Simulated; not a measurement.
# Cost against accuracy in the optics of CrTe2 (model structure), part 2 of 2

Settings are changed, step by step, from a base run on CrTe2 (model structure). The structure is a model built here, which may or may not match a known phase.

DFT, PBE, plane-wave PAW, default files, scalar-relativistic, independent-particle optical response without local fields.

So far. Step 4 (Spin-orbit coupling): The strongest peak, at 6.85 eV before, now lies at 2.06 eV (another peak of like height takes the lead), at 5.6 times the base run's time.

## 6. Sum at the mesh points, 19×19×1

How good is the plain sum over mesh points?

input.yaml reads:

```yaml
crystal:
  lattice:
    - [3.7023979136, 0.0, 0.0]
    - [-1.8511989568, 3.2063706481, 0.0]
    - [0.0, 0.0, 18.31]
  atoms:
    - { symbol: Te, position: [0.0, 0.0, 0.5903059216] }
    - { symbol: Te, position: [0.6666666667, 0.3333333333, 0.4096940784] }
    - { symbol: Cr, position: [0.3333333333, 0.6666666667, 0.5], spin: 3.0 }
magnetization:
  spin_polarized: true
kpoints:
  mp_grid: { grid: [11, 11, 1] }
scf:
  occupations: { method: fermi_dirac, width: 0.05 }
hamiltonian:
  xc: pbe
  pseudopotentials: { kind: paw }
output:
  optics:
    e_range: [0, 10]
    de: 0.05
    sigma: 0.05
    drude_damping: 0.1
    nscf_kmesh: { grid: [19, 19, 1] }
    kdotp_interpolation: "off"
    bands: { spectra_wanted_up_to: 10 }
```

The run is started by

```sh
dft run input.yaml --threads 4 --pin off --max-ram 8192MiB --backend cpu --events-out ev --progress --plain --runs-dir out
```

Numbers of over 12 decimals in the logs are rounded to 6 here.

Log:

```text
[...]
Crystal: 3 atoms, lattice volume = 217.363 Å³
Basis set: ecut = 420 eV, 4237 PW (Γ)
Bands: 30, of which v1, the nominal top of the filled ones, is band 23 counted from 1 (22 counted from 0)
[...]
k-points: 16 of 121
[...]
SCF 1 converged in 12 iterations: F = -17338.145486 eV  dr2 = 1.91e-12
[...]
SCF converged after 12 iterations
Magnetization: 2.4306 μB (24.2153 up, 21.7847 down)
[...]
Free energy (F): -17338.145486 eV
[...]
Fermi energy:    0.320548 eV
[...]
(head of the table of spectra)
# intraband_term = drude
# n_periodic_directions = 2
[...]
# eps1_interband_at_0_completed(xx yy zz) = 13.247766 13.247766 4.329432
# k_sum = mesh_points (output.optics.kdotp_interpolation: off)
# f_sum_interband_n_eff(xx yy zz) = 19.229175 19.229175 19.943912
# f_sum_interband_n_eff_momentum_only(xx yy zz) = 12.994155 12.994155 13.391553
# fermi_ev = 0.312831
# fermi_mp_grid = 19 19 1
# fermi_mp_shift = 0 0 0
# occupation_method = fermi_dirac
# smearing_width_ev = 5e-2
# intraband_participation_number = 97.786153 of 361 mesh points
# intraband_mesh_spread = 1.490864
# drude_damping_ev = 1e-1
[...]
# drude_plasma_energy_ev(xx yy zz) = 1.817368 1.817368 0.000000
# intraband_mesh_error_estimate(xx yy zz lowest highest) = -0.261094 -0.261094 none -0.261094 -0.261094
# f_sum_intraband_n_eff(xx yy zz) = 0.520662 0.520662 0.000000
# f_sum_n_eff(xx yy zz) = 19.749838 19.749838 19.943912 of n_electrons = 46.000000
```

Wall time 17 s (4 threads of AMD EPYC 9R45, shared host); peak memory 1.5 GiB.

Read-outs, printed or worked out from the files:

- magnetization: 2.431 μB
- absolute magnetization: 3.386 μB
- bands summed: 54
- spectra valid up to: 15.25 eV
- electrons in the f-sum: 19.75

The sum runs over mesh points 0.10 Å⁻¹ apart with no interpolation, so peaks are partly noise of the mesh, and the Drude plasma energy, a sum over the Fermi surface, isn't converged.

The absorbance of the free sheet has structure finer than the step of the table below, so its rows give means over 0.5 eV, whole bins alone (the curve runs from 0.3 to 10 eV). Peaks (eV: height): base run 1.50: 13.3, 2.05: 14.5, 2.30: 15.5, 3.25: 13.5, 3.85: 13.5, 6.85: 16.1, 7.85: 14.5; sum at the mesh points, 19×19×1 2.05: 15.2, 2.35: 16.3, 3.10: 15.0, 6.80: 16.5, 7.85: 15.2, 8.25: 15.9, 8.55: 16.5.

The runs together. The absorbance of the free sheet by photon energy; means over each step:

```
photon energy (eV)  base run (%)  sum at the mesh points, 19×19×1 (%)
               1.0          4.37                                 4.10
               1.5          10.1                                 9.35
               2.0          10.8                                 11.2
               2.5          11.1                                 11.4
               3.0          10.9                                 10.6
               3.5          12.1                                 12.0
               4.0          10.3                                 10.3
               4.5          9.33                                 9.50
               5.0          7.04                                 7.03
               5.5          5.82                                 6.03
               6.0          8.11                                 7.86
               6.5          8.58                                 8.76
               7.0          12.4                                 12.3
               7.5          11.9                                 12.2
               8.0          13.7                                 13.0
               8.5          13.3                                 13.5
               9.0          10.0                                 9.77
               9.5          9.52                                 9.46
```

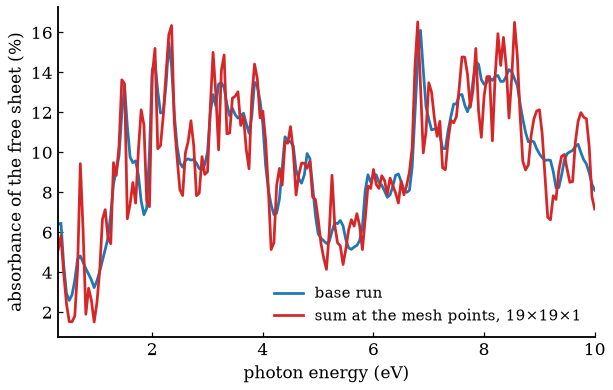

Absorbance of the free sheet, plotted against photon energy.

## 7. Functional PBEsol

Another local or semilocal functional on the same cell shows how much of the result is the choice of functional.

This step: DFT, PBEsol, plane-wave PAW, default files, scalar-relativistic, independent-particle optical response without local fields.

input.yaml, as its differences from that of step 6:

```diff
@@ -16,3 +16,3 @@
 hamiltonian:
-  xc: pbe
+  xc: pbesol
   pseudopotentials: { kind: paw }
@@ -24,4 +24,3 @@
     drude_damping: 0.1
-    nscf_kmesh: { grid: [19, 19, 1] }
-    kdotp_interpolation: "off"
+    nscf_kmesh: { grid: [21, 21, 1] }
     bands: { spectra_wanted_up_to: 10 }
```

Log:

```text
[...]
Crystal: 3 atoms, lattice volume = 217.363 Å³
Basis set: ecut = 420 eV, 4237 PW (Γ)
Bands: 30, of which v1, the nominal top of the filled ones, is band 23 counted from 1 (22 counted from 0)
[...]
k-points: 16 of 121
[...]
SCF 1 converged in 13 iterations: F = -17152.426671 eV  dr2 = 2.30e-13
[...]
SCF converged after 13 iterations
Magnetization: 2.4281 μB (24.2140 up, 21.7860 down)
[...]
Free energy (F): -17152.426671 eV
[...]
Fermi energy:    0.260037 eV
[...]
(head of the table of spectra)
# intraband_term = drude
# n_periodic_directions = 2
[...]
# eps1_interband_at_0_completed(xx yy zz) = 14.493371 14.493371 4.340908
# k_sum = mesh_cells
# eps2_relative_error = 0.0053
# drude_weight_relative_error = 0.0042
# eps1_interband_at_0_relative_error = 0.0182
# f_sum_interband_n_eff(xx yy zz) = 19.484869 19.484869 20.200895
# f_sum_interband_n_eff_momentum_only(xx yy zz) = 13.137026 13.137026 13.504176
# fermi_ev = 0.246822
# fermi_mp_grid = 21 21 1
# fermi_mp_shift = 0 0 0
# occupation_method = fermi_dirac
# smearing_width_ev = 5e-2
# drude_damping_ev = 1e-1
[...]
# drude_plasma_energy_ev(xx yy zz) = 2.087182 2.087182 0.000000
# f_sum_intraband_n_eff(xx yy zz) = 0.686738 0.686738 0.000000
# f_sum_n_eff(xx yy zz) = 20.171607 20.171607 20.200895 of n_electrons = 46.000000
```

The job ended after 34 s (4 threads; peak memory 2.3 GiB; 2.1 min of CPU time).

Read-outs, printed or worked out from the files:

| Quantity | Value |
| --- | --- |
| magnetization | 2.428 μB |
| absolute magnetization | 3.370 μB |
| site moments | -0.1393, -0.1393, 2.665 μB |
| strongest absorbance peak | 6.820 eV |
| peak absorbance | 16.58 % |
| bands summed | 55 |
| spectra valid up to | 15.51 eV |
| program's estimate of the k-sum error in Im epsilon | 0.53 % |
| electrons in the f-sum | 20.17 |

The absorbance of the free sheet has structure finer than the step of the table below, so its rows give means over 0.5 eV, whole bins alone (the curve runs from 0.3 to 10 eV). Peaks (eV: height): base run 1.50: 13.3, 2.05: 14.5, 2.30: 15.5, 3.25: 13.5, 3.85: 13.5, 6.85: 16.1, 7.85: 14.5; functional PBEsol 1.40: 14.6, 2.05: 15.9, 2.30: 15.8, 3.25: 13.8, 3.85: 13.6, 6.80: 16.3, 8.20: 14.1.

The runs together. Table of absorbance of the free sheet by photon energy; means over each step:

```
photon energy (eV)  base run (%)  functional PBEsol (%)
               1.0          4.37                   4.74
               1.5          10.1                   10.3
               2.0          10.8                   11.1
               2.5          11.1                   11.3
               3.0          10.9                   10.6
               3.5          12.1                   11.9
               4.0          10.3                   10.2
               4.5          9.33                   9.67
               5.0          7.04                   7.21
               5.5          5.82                   5.78
               6.0          8.11                   8.32
               6.5          8.58                   8.85
               7.0          12.4                   12.8
               7.5          11.9                   12.4
               8.0          13.7                   13.5
               8.5          13.3                   13.1
               9.0          10.0                   9.74
               9.5          9.52                   9.30
```

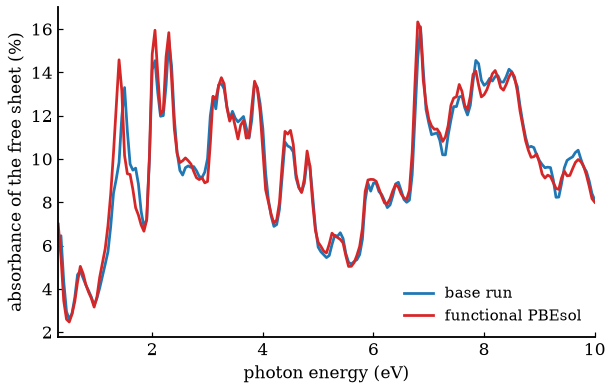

Absorbance of the free sheet against photon energy.

The strongest peak goes from 6.85 to 6.82 eV, at about the same cost.

## 8. Uniaxial strain, x -4.0 %

Deforming the cell changes overlaps and with them gaps and oscillator strengths.

This step: DFT, PBE, plane-wave PAW, default files, scalar-relativistic, independent-particle optical response without local fields.

input.yaml, as its differences from that of step 7:

```diff
@@ -2,4 +2,4 @@
   lattice:
-    - [3.7023979136, 0.0, 0.0]
-    - [-1.8511989568, 3.2063706481, 0.0]
+    - [3.554301997, 0.0, 0.0]
+    - [-1.7771509985, 3.2063706481, 0.0]
     - [0.0, 0.0, 18.31]
@@ -16,3 +16,3 @@
 hamiltonian:
-  xc: pbesol
+  xc: pbe
   pseudopotentials: { kind: paw }
@@ -24,3 +24,3 @@
     drude_damping: 0.1
-    nscf_kmesh: { grid: [21, 21, 1] }
+    nscf_kmesh: { grid: [20, 20, 1] }
     bands: { spectra_wanted_up_to: 10 }
```

Log:

```text
[...]
Crystal: 3 atoms, lattice volume = 208.668 Å³
Basis set: ecut = 420 eV, 4051 PW (Γ)
Bands: 30, of which v1, the nominal top of the filled ones, is band 23 counted from 1 (22 counted from 0)
[...]
k-points: 36 of 121
[...]
SCF 1 converged in 13 iterations: F = -17338.105193 eV  dr2 = 1.68e-13
[...]
SCF converged after 13 iterations
Magnetization: 2.4566 μB (24.2283 up, 21.7717 down)
[...]
Free energy (F): -17338.105193 eV
[...]
Fermi energy:    0.663079 eV
[...]
(head of the table of spectra)
# intraband_term = drude
# n_periodic_directions = 2
[...]
# eps1_interband_at_0_completed(xx yy zz) = 14.201281 15.174727 4.360736
# k_sum = mesh_cells
# eps2_relative_error = 0.0014
# drude_weight_relative_error = 0.0032
# eps1_interband_at_0_relative_error = 0.0037
# f_sum_interband_n_eff(xx yy zz) = 19.361464 19.417360 20.147578
# f_sum_interband_n_eff_momentum_only(xx yy zz) = 12.954992 13.054061 13.452933
# fermi_ev = 0.649088
# fermi_mp_grid = 20 20 1
# fermi_mp_shift = 0 0 0
# occupation_method = fermi_dirac
# smearing_width_ev = 5e-2
# drude_damping_ev = 1e-1
[...]
# drude_plasma_energy_ev(xx yy zz) = 2.312552 2.140445 0.000000
# f_sum_intraband_n_eff(xx yy zz) = 0.809328 0.693346 0.000000
# f_sum_n_eff(xx yy zz) = 20.170793 20.110706 20.147578 of n_electrons = 46.000000
```

Run time: 75 s. Hardware: 4 threads; peak memory 4.5 GiB.

This step gave:

```
magnetization                                       : 2.457 μB
absolute magnetization                              : 3.250 μB
site moments                                        : -0.1160, -0.1160, 2.603 μB
strongest absorbance peak                           : 2.437 eV
peak absorbance                                     : 17.39 %
bands summed                                        : 54
spectra valid up to                                 : 15.12 eV
program's estimate of the k-sum error in Im epsilon : 0.14 %
```

The atoms keep their fractional positions in the strained cell; they aren't relaxed.

The strongest peak, at 6.85 eV before, now lies at 2.44 eV (another peak of like height takes the lead), at 2.7 times the base run's time.

## 9. Outcome

```
strongest absorbance peak : 6.85 eV
peak absorbance           : 16.1 %
```

In words: In the base run the highest peak of the absorbance, the carriers’ rise at the lowest energies apart, is 16.1 % of normally incident light, at 6.85 eV (E ∥ x, up to 10 eV). The carriers' damping of 0.1 eV is typed, not computed; it shapes the response at the lowest energies. Spin-orbit coupling is left out of the base run although heavy atoms are present. The magnetic state comes from one start and need not be the lowest. In the base run the cell is 18.3 Å high, and the in-plane polarisability is (ε − 1) times that height over 4π; a run in another cell uses its own height. The Fermi-Dirac width of 0.05 eV acts as an electron temperature of 580 K in the carriers' term. Besides steps told in other documents, this task had 1 run with a known fault of program or setting; those not told in a step above aren't shown.

[Logs are printed without paths, hosts, clocks, repeated set-up lines and the standing remarks that a program may print on its own settings, such as how far it seeks lower states.]

[Hosts, paths, dates, database ids (printed as entryN), source tags and the programs' standing remarks are cut or masked in the printed files.]
